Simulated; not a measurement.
# How far exchange reaches in YTiO₃

YTiO₃ (space group Pnma, No. 62), a = 5.690 Å, b = 7.613 Å and c = 5.338 Å. The couplings belong to the ferromagnetic state, computed with PBEsol+U (a plane-wave cutoff of 420 eV and 6 × 4 × 6 k-points), with U = 3 eV on Ti d; the moments are 0.67 μB on Ti, counted near the atoms alone. They come from small turns of the moments, whose directions were held while everything else could respond. Energies follow E = −Σ J(ij) e(i)·e(j) over all i ≠ j (each pair enters twice) with unit vectors e; J > 0 favours parallel moments.

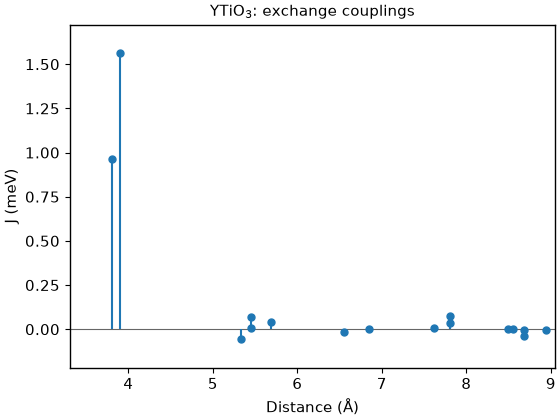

The couplings that matter, and how the neighbours point in this state:

| distance (Å) | parallel neighbours | antiparallel neighbours | J (meV) |
| --- | --- | --- | --- |
| 3.81 | 2 | 0 | 0.96 |
| 3.90 | 4 | 0 | 1.56 |
| 5.34 | 2 | 0 | −0.06 |
| 5.45 | 8 | 0 | 0.04 |
| 5.69 | 2 | 0 | 0.04 |
| 7.80 | 4 | 0 | 0.06 |
| 8.68 | 8 | 0 | −0.02 |

## Read from the plot

1. Which pairs couple most strongly, and how do they want to align?
2. Add up the couplings of one atom, with a plus sign for parallel and a minus sign for antiparallel neighbours. Which ordering temperature does mean-field theory give?

## Answers

1. Pairs Ti–Ti at 3.90 Å (4 neighbours) have the strongest coupling: 1.56 meV, which favours parallel moments.
2. The sum is 8.52 meV. Mean-field theory for classical spins gives T = 2 × 8.52 meV / (3 k_B) = 66 K. Couplings too weak for the table change this by less than one percent, and fluctuations bring the real transition of such a model lower.

As a check, the couplings were set against total energies of other collinear orders: the costliest of the four lies 11.0 meV a magnetic atom above this state in self-consistent runs, and 13.1 meV by the couplings. The measured Curie temperature is about 30 K (arXiv:0708.1702).

Run times and hardware (PBEsol+U, spin-polarised, YTiO3, cutoff 420 eV), all on 1 × NVIDIA GB200 (shared by up to 2 runs) with 32 threads of Arm Neoverse V2, shared host:

| run | atoms | k-mesh | runs | wall time |
| --- | --- | --- | --- | --- |
| SCF | 20 | 6×4×6 | 2 | 3.5 to 4.2 s each |
| SCF | 40 | 3×4×6 | 2 | 5.7 to 7.1 s each |
| SCF, exchange couplings and bands, from a saved state | 20 | 6×4×6 | 1 | 2.9 min |

Each time is that of one step. Some steps read the files of earlier runs, which need not all be listed here.
